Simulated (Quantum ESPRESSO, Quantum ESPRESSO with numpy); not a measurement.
# Band extrema and thermoelectric coefficients of Si, part 5 of 5

Wanted: the gap, valleys, effective masses and constant-relaxation-time transport of Si.

Quantum ESPRESSO 7.5; DFT PBEsol, scalar-relativistic, plane waves, GBRV ultrasoft pseudopotentials.

So far. Step 4 (Ground state): At this level the gap is 0.48 eV on the k-mesh of the self-consistent run, which can miss the band edges. Step 6 (Bands along a path): The path shows an indirect gap of 0.47 eV (valence top at Γ, conduction bottom between Γ and X). The least direct gap is 2.52 eV. The relaxed cell has a = 5.432 Å (conventional setting).

## Step 9: Curvature at the band edges

Central differences along 13 directions give the curvature at each extremum. Two step lengths are used, which the caption names.

bands.in

```
 &control
  verbosity = 'high'
    calculation='bands',
    prefix='x',
    outdir='./tmp',
    pseudo_dir='./pseudo',
 /
 &system
  nbnd = 12
    ibrav=0,
    nat=2,
    ntyp=1,
    ecutwfc=40.0,
    ecutrho=240.0,
    occupations='fixed',
 /
 &electrons
  diago_full_acc = .true.
  diago_thr_init = 1.0d-9
    conv_thr=1.0d-12,
    mixing_beta=0.7,
    electron_maxstep=100,
 /
ATOMIC_SPECIES
 Si     28.0850  Si.upf
CELL_PARAMETERS angstrom
     0.000000000    2.716060276    2.716060276
     2.716060276    0.000000000    2.716060276
     2.716060276    2.716060276    0.000000000
ATOMIC_POSITIONS crystal
 Si     0.000000000   0.000000000   0.000000000
 Si     0.250000000   0.250000000   0.250000000
K_POINTS crystal
 159
   0.000000000  0.422441539  0.422441539 1
   0.000000000  0.439732516  0.439732516 1
   0.017290977  0.422441539  0.439732516 1
   0.017290977  0.439732516  0.422441539 1
   0.012226567  0.434668106  0.446894673 1
  -0.012226567  0.434668106  0.422441539 1
   0.012226567  0.446894673  0.434668106 1
  -0.012226567  0.422441539  0.434668106 1
      [... 151 more points cut here ...]
```

On the command line:

```
$ OMP_NUM_THREADS=1 mpirun -n 4 pw.x -nk 4 -in bands.in > bands.out
```

What it wrote:

```text
[banner, memory and clock lines left out]
Program PWSCF v.7.5

     Atomic positions and unit cell read from directory:
     ./tmp/x.save/

     Message from routine setup:
     using ibrav=0 with symmetry is DISCOURAGED, use correct ibrav instead

     G-vector sticks info

     bravais-lattice index     =            0
     lattice parameter (alat)  =       7.2586  a.u.
     unit-cell volume          =     270.4237 (a.u.)^3
     number of atoms/cell      =            2
     number of atomic types    =            1
     number of electrons       =         8.00
     number of Kohn-Sham states=           12
     kinetic-energy cutoff     =      40.0000  Ry
     charge density cutoff     =     240.0000  Ry
     Exchange-correlation= SLA  PW   PSX  PSC
                           (   1   4  10   8   0   0   0)

     celldm(1)=   7.258607  celldm(2)=   0.000000  celldm(3)=   0.000000
     celldm(4)=   0.000000  celldm(5)=   0.000000  celldm(6)=   0.000000

     crystal axes: (cart. coord. in units of alat)
               a(1) = (   0.000000   0.707107   0.707107 )
               a(2) = (   0.707107   0.000000   0.707107 )
               a(3) = (   0.707107   0.707107   0.000000 )

     reciprocal axes: (cart. coord. in units 2 pi/alat)
               b(1) = ( -0.707107  0.707107  0.707107 )
               b(2) = (  0.707107 -0.707107  0.707107 )
               b(3) = (  0.707107  0.707107 -0.707107 )

     PseudoPot. # 1 for Si read from file:
     ./pseudo/Si.upf
     Pseudo is Ultrasoft + core correction, Zval =  4.0
     Using radial grid of  899 points,  6 beta functions with:
                l(1) =   0
                l(2) =   0
                l(3) =   1
                l(4) =   1
                l(5) =   2
                l(6) =   2
     Q(r) pseudized with  8 coefficients,  rinner =    0.900   0.900   0.900
                                                       0.900   0.900

     atomic species   valence    mass     pseudopotential
     Si                4.00    28.08500     Si( 1.00)

     48 Sym. Ops., with inversion, found (24 have fractional translation)

   Cartesian axes

     site n.     atom                  positions (alat units)
         1        Si     tau(   1) = (   0.0000000   0.0000000   0.0000000  )
         2        Si     tau(   2) = (   0.3535534   0.3535534   0.3535534  )

   Crystallographic axes

     site n.     atom                  positions (cryst. coord.)
         1        Si     tau(   1) = (  0.0000000  0.0000000  0.0000000  )
         2        Si     tau(   2) = (  0.2500000  0.2500000  0.2500000  )

     number of k points=   159
                       cart. coord. in units 2pi/alat
        k(    1) = (   0.5974226  -0.0000000   0.0000000), wk =   0.0125786
        k(    2) = (   0.6218757  -0.0000000   0.0000000), wk =   0.0125786
        k(    3) = (   0.5974226   0.0244531  -0.0000000), wk =   0.0125786
        k(    4) = (   0.5974226  -0.0000000   0.0244531), wk =   0.0125786
        k(    5) = (   0.6147135   0.0172910  -0.0000000), wk =   0.0125786
        k(    6) = (   0.6147135  -0.0172910   0.0000000), wk =   0.0125786
        [...]

                       cryst. coord.
        k(    1) = (   0.0000000   0.4224415   0.4224415), wk =   0.0125786
        k(    2) = (  -0.0000000   0.4397325   0.4397325), wk =   0.0125786
        k(    3) = (   0.0172910   0.4224415   0.4397325), wk =   0.0125786
        k(    4) = (   0.0172910   0.4397325   0.4224415), wk =   0.0125786
        k(    5) = (   0.0122266   0.4346681   0.4468947), wk =   0.0125786
        k(    6) = (  -0.0122266   0.4346681   0.4224415), wk =   0.0125786
        [...]

     Dense  grid:    16889 G-vectors     FFT dimensions: (  36,  36,  36)

     Smooth grid:     9305 G-vectors     FFT dimensions: (  32,  32,  32)

     Dynamical RAM for                 wfc:       0.21 MB

     Dynamical RAM for     wfc (w. buffer):       0.21 MB

     Dynamical RAM for           str. fact:       0.26 MB

     Dynamical RAM for           local pot:       0.00 MB

     Dynamical RAM for          nlocal pot:       0.63 MB

     Dynamical RAM for                qrad:       1.24 MB

     Dynamical RAM for          rho,v,vnew:       1.84 MB

     Dynamical RAM for           G-vectors:       1.04 MB

     Dynamical RAM for          h,s,v(r/c):       0.03 MB

     Dynamical RAM for          <psi|beta>:       0.01 MB

     Dynamical RAM for                 psi:       0.42 MB

     Dynamical RAM for                hpsi:       0.42 MB

     Dynamical RAM for                spsi:       0.42 MB

     Dynamical RAM for      wfcinit/wfcrot:       0.43 MB

     Dynamical RAM for           addusdens:      12.30 MB

     The potential is recalculated from file :
     ./tmp/x.save/charge-density

     Starting wfcs are    8 randomized atomic wfcs +    4 random wfcs

     Band Structure Calculation
     Davidson diagonalization with overlap

     Computing kpt #:     1  of    40 on this pool

     Computing kpt #:     2  of    40 on this pool

     Computing kpt #:     3  of    40 on this pool

     Computing kpt #:     4  of    40 on this pool

     Computing kpt #:     5  of    40 on this pool

     Computing kpt #:     6  of    40 on this pool

     Computing kpt #:     7  of    40 on this pool

     Computing kpt #:     8  of    40 on this pool

     Computing kpt #:     9  of    40 on this pool

     Computing kpt #:    10  of    40 on this pool

     Computing kpt #:    11  of    40 on this pool

     Computing kpt #:    12  of    40 on this pool

     Computing kpt #:    13  of    40 on this pool

     Computing kpt #:    14  of    40 on this pool

     Computing kpt #:    15  of    40 on this pool

     Computing kpt #:    16  of    40 on this pool

[...]
Computing kpt #:    33  of    40 on this pool

     Computing kpt #:    34  of    40 on this pool

     Computing kpt #:    35  of    40 on this pool

     Computing kpt #:    36  of    40 on this pool

     Computing kpt #:    37  of    40 on this pool

     Computing kpt #:    38  of    40 on this pool

     Computing kpt #:    39  of    40 on this pool

     Computing kpt #:    40  of    40 on this pool

     ethr =  1.00E-09,  avg # of iterations = 42.9

     End of band structure calculation

          k = 0.5974-0.0000 0.0000 (  1154 PWs)   bands (ev):

    -2.8230  -0.4276   3.3628   3.3628   6.6049   7.1604  15.0259  15.0259
    17.2697  17.7304  18.2569  18.2569

          k = 0.6219-0.0000 0.0000 (  1154 PWs)   bands (ev):

    -2.5824  -0.7175   3.3251   3.3251   6.6115   7.0406  15.3481  15.3481
    17.5540  17.9297  17.9297  18.0573

          k = 0.5974 0.0245-0.0000 (  1154 PWs)   bands (ev):

    -2.8196  -0.4287   3.3423   3.3519   6.6370   7.1871  14.9335  15.0258
    17.3105  17.7628  18.1210  18.2785

          k = 0.5974-0.0000 0.0245 (  1154 PWs)   bands (ev):

    -2.8196  -0.4287   3.3423   3.3519   6.6370   7.1871  14.9335  15.0258
    17.3105  17.7628  18.1210  18.2785

     [... levels at further points cut ...]
          k = 0.0106-0.0106-0.0106 (  1157 PWs)   bands (ev):

    -5.8400   6.1033   6.1342   6.1342   8.6676   8.6676   8.6700   9.4593
    13.8291  13.8291  13.8628  17.2279

     XML data file, pseudopotentials, collected wavefunctions
```

Wall time 7.5 s (4 MPI ranks of Arm Neoverse V1, shared host); peak memory 0.09 GiB.

Numbers from this step:

```
gap                             : 0.4655 eV
least direct gap at the extrema : 2.521 eV
```

Principal masses from central differences at 0.008 and 0.03 1/Å; none where several bands meet, where no mass tensor could be fitted or where the gap at the point is too small for a parabola; 0.04 and 0.08 1/Å away from Γ, extrapolated to zero step, since the plane-wave count jumps with k. Band extrema:

| band | point | k1 | k2 | k3 | valleys in the zone | degeneracy | E - E_VBM (eV) | direct gap there (eV) | m1 (m_e) | m2 (m_e) | m3 (m_e) | DOS mass of one valley (m_e) | conductivity mass (m_e) | non-parabolicity (1/eV) |
| --- | --- | --- | --- | --- | --- | --- | --- | --- | --- | --- | --- | --- | --- | --- |
| conduction | Γ-X 0.84 | 0 | 0.4224 | 0.4224 | 6 | 1 | 0.4655 | 3.242 | 0.189 | 0.189 | 0.941 | 0.323 | 0.258 | - |
| conduction | L | 0 | 0 | 0.5 | 4 | 1 | 1.462 | 2.666 | 0.125 | 0.125 | 1.82 | 0.306 | 0.182 | - |
| valence | Γ | 0 | 0 | 0 | 1 | 3 | 0 | 2.521 | - | - | - | - | - | - |

Cartesian directions of the cell. Directional masses, by row:

| band | point | branch from the edge | offset from the edge (eV) | m along 100 (m_e) | m along 010 (m_e) | m along 001 (m_e) | m along 110 (m_e) | m along 101 (m_e) | m along 011 (m_e) | m along 111 (m_e) |
| --- | --- | --- | --- | --- | --- | --- | --- | --- | --- | --- |
| conduction | Γ-X 0.84 | 1 | 0 | 0.947 | 0.189 | 0.189 | 0.315 | 0.315 | 0.189 | 0.257 |
| conduction | L | 1 | 0 | 0.182 | 0.182 | 0.182 | 0.331 | 0.126 | 0.126 | 0.14 |
| valence | Γ | 1 | 0 | 0.26 | 0.26 | 0.26 | 2.7 | 2.7 | 2.7 | 0.656 |
| valence | Γ | 2 | 0 | 0.26 | 0.26 | 0.26 | 0.26 | 0.26 | 0.26 | 0.656 |
| valence | Γ | 3 | 0 | 0.166 | 0.166 | 0.166 | 0.105 | 0.105 | 0.105 | 0.0936 |

Band alignment, in eV, zero at the valence-band maximum:

|  | energy (eV) |
| --- | --- |
| conduction Γ-X 0.84 | 0.47 |
| conduction L | 1.46 |
| valence Γ | 0.00 |
| valence Γ | 0.00 |
| valence Γ | 0.00 |

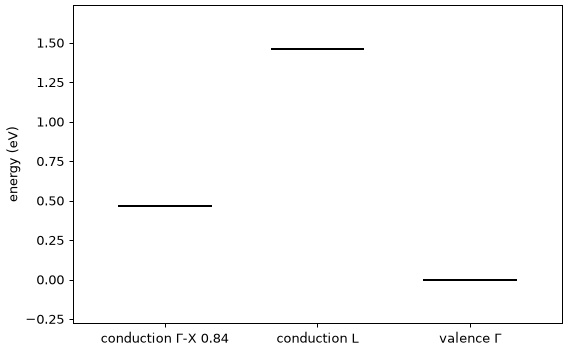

Band alignment.

The refined gap is 0.466 eV, 11 meV under the value on the ground-state mesh, which misses an extremum. The valence top is threefold here, which spin–orbit coupling would split.

## Step 10: Boltzmann transport at constant relaxation time

The bands are interpolated by star functions and summed on a fine mesh. With rigid bands and one relaxation time τ, the Seebeck coefficient is free of τ and the conductivities scale with it.

This step: DFT PBEsol, scalar-relativistic, plane waves, GBRV ultrasoft pseudopotentials (Quantum ESPRESSO with numpy post-processing).

Numbers from this step:

```
hole density-of-states mass at 300 K     : 0.96 m_e, all valleys
electron density-of-states mass at 300 K : 1.07 m_e, all valleys; rough where light
gap used                                 : 0.4655 eV
```

Rigid bands, constant relaxation time; rows that the mesh does not resolve are left out; x, y and z agree. Transport, by row, the first 40 of 48 rows:

| T (K) | doping (cm^-3, + holes) | mu - E_VBM (eV) | S x (uV/K) | sigma/tau x (1/(Ω m s)) | kappa_e/tau x (W/(m K s)) | S² sigma/tau x (W/(m K² s)) | R_H, B along z (cm³/C) | Lorenz number (1e-8 V²/K²) | conductivity mass (m_e) | minority/majority carriers | mean S with tau ~ 1/DOS (uV/K) |
| --- | --- | --- | --- | --- | --- | --- | --- | --- | --- | --- | --- |
| 300 | -1.00e21 | 0.7295 | -46.9 | 8.15e19 | 5.73e14 | 1.79e11 | -0.00382 | 2.35 | 0.346 | 1.30e-14 | -30.9 |
| 300 | -3.00e20 | 0.599 | -80.6 | 2.69e19 | 1.90e14 | 1.74e11 | -0.0156 | 2.35 | 0.315 | 6.80e-12 | -36.1 |
| 300 | -1.00e20 | 0.5258 | -135.1 | 9.63e18 | 6.03e13 | 1.76e11 | -0.0521 | 2.09 | 0.293 | 3.50e-10 | -93.1 |
| 300 | -3.00e19 | 0.4758 | -224.2 | 2.96e18 | 1.68e13 | 1.49e11 | -0.178 | 1.89 | 0.286 | 8.00e-9 | -184 |
| 300 | -1.00e19 | 0.4419 | -315 | 9.90e17 | 5.42e12 | 9.83e10 | -0.536 | 1.82 | 0.285 | 8.90e-8 | -274.8 |
| 300 | -3.00e18 | 0.4089 | -417.5 | 2.98e17 | 1.61e12 | 5.19e10 | -1.79 | 1.8 | 0.284 | 1.10e-6 | -377.1 |
| 300 | -1.00e18 | 0.3799 | -511.8 | 9.92e16 | 5.34e11 | 2.60e10 | -5.36 | 1.79 | 0.284 | 9.80e-6 | -471.4 |
| 300 | -1.00e17 | 0.3202 | -708.1 | 9.94e15 | 6.47e10 | 4.99e9 | -53.4 | 2.17 | 0.284 | 9.90e-4 | -667.4 |
| 300 | 1.00e17 | 0.1412 | 722.5 | 9.30e15 | 6.99e10 | 4.86e9 | 62 | 2.51 | 0.303 | 9.90e-4 | 632.5 |
| 300 | 1.00e18 | 0.0814 | 526.6 | 9.30e16 | 5.78e11 | 2.58e10 | 6.21 | 2.07 | 0.303 | 9.80e-6 | 436.4 |
| 300 | 3.00e18 | 0.0523 | 432.8 | 2.80e17 | 1.73e12 | 5.25e10 | 2.06 | 2.06 | 0.302 | 1.10e-6 | 343.2 |
| 300 | 1.00e19 | 0.0189 | 331.8 | 9.44e17 | 5.73e12 | 1.04e11 | 0.611 | 2.02 | 0.299 | 8.70e-8 | 244.7 |
| 300 | 3.00e19 | -0.0153 | 243.8 | 2.89e18 | 1.68e13 | 1.72e11 | 0.198 | 1.94 | 0.292 | 7.70e-9 | 166.2 |
| 300 | 1.00e20 | -0.0622 | 152.9 | 9.80e18 | 5.43e13 | 2.29e11 | 0.0555 | 1.85 | 0.288 | 3.80e-10 | 109.6 |
| 300 | 3.00e20 | -0.1303 | 76 | 2.82e19 | 1.73e14 | 1.63e11 | 0.017 | 2.04 | 0.3 | 9.10e-12 | 60.8 |
| 300 | 1.00e21 | -0.2892 | 33.5 | 7.91e19 | 5.74e14 | 8.90e10 | 0.00461 | 2.42 | 0.356 | 5.80e-15 | 14.5 |
| 600 | -1.00e21 | 0.7203 | -88.2 | 8.10e19 | 1.09e15 | 6.30e11 | -0.00382 | 2.24 | 0.348 | 7.40e-8 | -55 |
| 600 | -3.00e20 | 0.5764 | -149.7 | 2.60e19 | 3.41e14 | 5.83e11 | -0.0148 | 2.18 | 0.325 | 4.00e-6 | -91.6 |
| 600 | -1.00e20 | 0.489 | -223.9 | 9.05e18 | 1.14e14 | 4.54e11 | -0.0478 | 2.1 | 0.311 | 6.50e-5 | -163.3 |
| 600 | -3.00e19 | 0.4148 | -318.7 | 2.77e18 | 3.59e13 | 2.81e11 | -0.163 | 2.16 | 0.306 | 9.10e-4 | -258.7 |
| 600 | -1.00e19 | 0.3548 | -401 | 9.41e17 | 1.86e13 | 1.51e11 | -0.477 | 3.3 | 0.302 | 0.0086 | -341.9 |
| 600 | -3.00e18 | 0.2954 | -412.1 | 3.29e17 | 2.53e13 | 5.59e10 | -1.17 | 12.8 | - | 0.084 | -359.6 |
| 600 | -1.00e18 | 0.2572 | -240.7 | 1.99e17 | 3.78e13 | 1.16e10 | -1 | 31.6 | - | 0.36 | -207.9 |
| 600 | -1.00e17 | 0.2338 | -25.2 | 1.77e17 | 4.20e13 | 1.13e8 | 0.00344 | 39.6 | - | 0.9 | -16 |
| 600 | 1.00e17 | 0.2283 | 30.3 | 1.77e17 | 4.20e13 | 1.63e8 | 0.291 | 39.5 | - | 0.9 | 33.2 |
| 600 | 1.00e18 | 0.2049 | 245 | 2.00e17 | 3.76e13 | 1.20e10 | 1.26 | 31.3 | - | 0.36 | 222.2 |
| 600 | 3.00e18 | 0.1667 | 414.7 | 3.31e17 | 2.47e13 | 5.69e10 | 1.31 | 12.5 | - | 0.084 | 367.3 |
| 600 | 1.00e19 | 0.1074 | 402.4 | 9.48e17 | 1.68e13 | 1.54e11 | 0.526 | 2.95 | 0.3 | 0.0086 | 347.4 |
| 600 | 3.00e19 | 0.0476 | 318.9 | 2.80e18 | 3.04e13 | 2.85e11 | 0.179 | 1.81 | 0.302 | 9.10e-4 | 266.7 |
| 600 | 1.00e20 | -0.0262 | 219.5 | 9.25e18 | 9.58e13 | 4.46e11 | 0.0526 | 1.73 | 0.305 | 6.60e-5 | 177.4 |
| 600 | 3.00e20 | -0.1147 | 134 | 2.67e19 | 3.04e14 | 4.80e11 | 0.0167 | 1.89 | 0.316 | 4.00e-6 | 102.5 |
| 600 | 1.00e21 | -0.2806 | 68.1 | 7.84e19 | 1.07e15 | 3.64e11 | 0.00464 | 2.27 | 0.359 | 4.80e-8 | 36.6 |
| 900 | -1.00e21 | 0.7035 | -123.6 | 8.04e19 | 1.56e15 | 1.23e12 | -0.00377 | 2.15 | 0.35 | 1.90e-5 | -81 |
| 900 | -3.00e20 | 0.541 | -199.8 | 2.53e19 | 4.89e14 | 1.01e12 | -0.014 | 2.14 | 0.334 | 5.20e-4 | -138.4 |
| 900 | -1.00e20 | 0.433 | -276.9 | 8.76e18 | 2.09e14 | 6.71e11 | -0.0432 | 2.66 | 0.324 | 0.0062 | -210.8 |
| 900 | -3.00e19 | 0.3361 | -314.5 | 3.00e18 | 2.07e14 | 2.97e11 | -0.113 | 7.67 | - | 0.068 | -249.6 |
| 900 | -1.00e19 | 0.2739 | -202.5 | 1.73e18 | 3.01e14 | 7.10e10 | -0.107 | 19.3 | - | 0.33 | -151 |
| 900 | -3.00e18 | 0.2436 | -73.8 | 1.52e18 | 3.35e14 | 8.29e9 | -0.0276 | 24.5 | - | 0.7 | -39.4 |
| 900 | -1.00e18 | 0.2345 | -28.4 | 1.50e18 | 3.39e14 | 1.21e9 | 0.00479 | 25.1 | - | 0.89 | -0.7 |
| 900 | -1.00e17 | 0.2303 | -7.5 | 1.50e18 | 3.39e14 | 83600000 | 0.0198 | 25.1 | - | 0.99 | 17 |

Mean of the diagonal. The Seebeck coefficient by p-type doping:

| p-type doping (cm^-3) | 300 K (μV/K) | 600 K (μV/K) | 900 K (μV/K) |
| --- | --- | --- | --- |
| 1.0e17 | 722 | 30.3 | -2.8 |
| 1.0e18 | 527 | 245 | 18.1 |
| 3.0e18 | 433 | 415 | 63.4 |
| 1.0e19 | 332 | 402 | 191 |
| 3.0e19 | 244 | 319 | 300 |
| 1.0e20 | 153 | 220 | 259 |
| 3.0e20 | 76 | 134 | 177 |
| 1.0e21 | 33.5 | 68.1 | 99.8 |

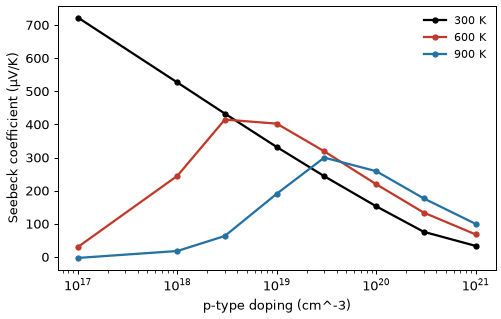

Seebeck coefficient against p-type doping.

Table of density of states by energy, zero at the valence-band maximum; read off at these points:

| energy (eV) | density of states (states/eV/cell) |
| --- | --- |
| -1.40 | 1.22 |
| -1.32 | 1.21 |
| -1.24 | 1.17 |
| -1.20 | 1.09 |
| -1.00 | 0.649 |
| -0.80 | 0.479 |
| -0.60 | 0.393 |
| -0.40 | 0.275 |
| -0.20 | 0.173 |
| 0.00 | 0.009 |
| 0.20 | 0 |
| 0.40 | 0 |
| 0.60 | 0.156 |
| 0.80 | 0.307 |
| 1.00 | 0.44 |
| 1.20 | 0.491 |
| 1.40 | 0.623 |
| 1.60 | 0.827 |
| 1.80 | 0.986 |
| 1.84 | 1.17 |
| 1.94 | 1.17 |

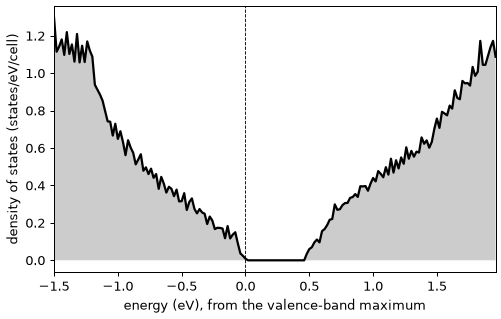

Density of states against energy.

The hot, lightly doped rows show conduction by both carriers. Its onset is set by the gap, which a semilocal level does not get right.

Settings: bands on 18×18×18 points, 1247 star functions (5 a point), sums on 108×108×108; no shift of the gap.

The thermal density-of-states mass of electrons, 1.1 mₑ, agrees with 1.1 mₑ from the curvature and the valley count.

## Step 11: Outcome

```
gap                                                      : 0.466 eV, indirect
valence-band maximum                                     : Γ
conduction-band minimum                                  : Γ–X at 0.84
electron masses (mₑ)                                     : 0.189, 0.189, 0.941
electron valleys                                         : 6
hole masses along [100], from the top branch down (mₑ)   : 0.26, 0.26, 0.166
hole masses along [111], from the top branch down (mₑ)   : 0.656, 0.656, 0.0936
Seebeck coefficient at 300 K, n-type 1e19 cm⁻³ (x, y, z) : -315, -315, -315 µV/K
Seebeck coefficient at 300 K, p-type 1e19 cm⁻³ (x, y, z) : 332, 332, 332 µV/K
```

Si has an indirect gap of 0.47 eV at this level, from Γ to Γ–X at 0.84, with conductivity masses of 0.26 mₑ (from the curvature) for electrons and 0.30 mₑ (thermal average) for holes. The conduction valley is strongly anisotropic: its heaviest mass is 5.0 times its lightest. The valence top is 3-fold degenerate, so holes have several branches whose masses depend on direction. At 1e20 cm⁻³ and 300 K the power factor over τ is larger for holes, by a factor of 1.3; equal relaxation times are assumed, which favours heavy bands. At low doping and high temperature, carriers excited across this gap cut the Seebeck coefficient and raise the Lorenz number. Between 1e17 and 1e18 cm⁻³ the Seebeck coefficient of holes falls by 196 µV/K, the (k/e) ln 10 = 198 µV/K a decade of a non-degenerate gas. Semilocal functionals usually give gaps that are too small, and light masses that are too light along with them. Without spin–orbit coupling the valence top is threefold; the coupling would split off one band and change the heavy-hole masses.

Calculation against experiment:

| quantity | measured | PBEsol GBRV ultrasoft, Quantum ESPRESSO |
| --- | --- | --- |
| band gap (least gap) (eV) | 1.12 | 0.47 (-0.65 eV) |

Measured values from pmc:6179974 (2018).

Verdict: The band gap is off by -0.65 eV: a clear miss. Local and semilocal functionals usually give gaps below the measured ones. An optical gap can lie under the band gap by the exciton's binding. Zero-point and thermal motion shift the measured gap.

[Launcher and loader lines and one remark on files are left out of these logs.]

[Logs are printed without paths, hosts, clocks, repeated set-up lines and the standing remarks that a program may print on its own settings, such as how far it seeks lower states.]

[Hosts, paths, dates, database ids (printed as entryN), source tags and the programs' standing remarks are cut or masked in the printed files.]
